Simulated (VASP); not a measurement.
# Zone-centre vibrations of WS₂

Tungstenite (WS₂), hexagonal, space group P6₃/mmc (No. 194), a = 3.142 Å and c = 12.658 Å. The modes were computed with PBEsol in VASP (8 × 8 × 2 k-points), at the computed lattice constants. Each line is drawn with a width of 6 cm⁻¹, chosen for the plot; the lines are those of transverse modes, and the longitudinal ones of polar modes lie higher.

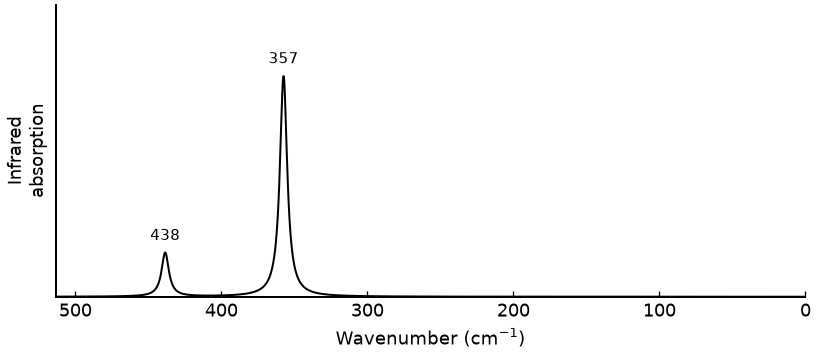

Of the 18 modes at the zone centre three are acoustic. The other 15 lie at ten frequencies. In the infrared spectrum the mode at 357.4 cm⁻¹ stands out.

```
frequency (cm⁻¹)  modes  infrared (strongest = 100)
            19.8      2                           0
            26.8      1                           0
           297.2      2                           0
           298.9      2                           0
           357.4      2                         100
           357.6      2                           0
           420.4      1                           0
           421.1      1                           0
           438.5      1                          20
           440.5      1                           0
```

Its layers are held together partly by dispersion forces, which PBEsol leaves out, so spacings and soft modes between them are uncertain.

Measured cost: 2.7 min on 4 MPI ranks of Intel Xeon 6975P-C (Granite Rapids), shared host (VASP, DFPT phonons and dielectric response, PBEsol, WS2, 6 atoms, k-mesh 8×8×2, cutoff 450 eV).
